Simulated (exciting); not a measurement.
# The O K absorption edge of SiO₂, electron and core hole interacting

Quartz (SiO₂), trigonal, space group P3₁21 (No. 152), with a = 4.916 Å and c = 5.409 Å. The absorbing O atom has two Si at 1.61 Å as nearest neighbours. The all-electron program exciting solved the Bethe–Salpeter equation for the O K edge on LDA bands, with 38 empty bands on 3 × 3 × 3 k-points and a Lorentzian half width of 0.45 eV. The curves differ in how much of the interaction between the excited electron and the core hole they keep.

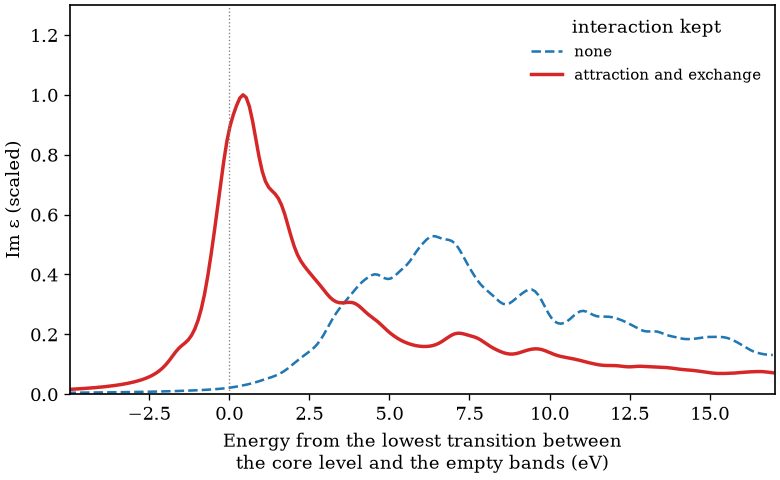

In the range drawn the curve without any interaction is highest at 6.4 eV, the one with the full interaction at 0.4 eV. Of the absorption drawn, the part below 3 eV rises from 6 to 58 %: the attraction between the electron and the hole moves weight down. The first bright line lies 1.6 eV below the plot's zero: there the electron is bound to the core hole, though the broadening merges the line with its neighbours. On 27 k-points such energies aren't converged. With 27 k-points the small features at higher energy aren't all real. The computed onset is no measured edge energy, so only energy differences are shown.

Measured cost of this study's runs, whether or not they are used above (exciting, LDA, LAPW, SiO2, 9 atoms, k-mesh 3×3×3), on shared hosts:

| run | empty bands | hardware | runs | wall time |
| --- | --- | --- | --- | --- |
| SCF | – | 4 MPI ranks of Intel Xeon at 2.70GHz | 2 | 5.2 to 6 min each |
| core-level BSE | 38 | 4 MPI ranks of Intel Xeon at 2.70GHz | 1 | 26 min |
| independent-particle core spectrum, from stored matrix elements | 38 | 4 threads of Intel Xeon at 2.70GHz | 1 | 3 s |

Each time is that of one step. Some steps read the files of earlier runs, which need not all be listed here.
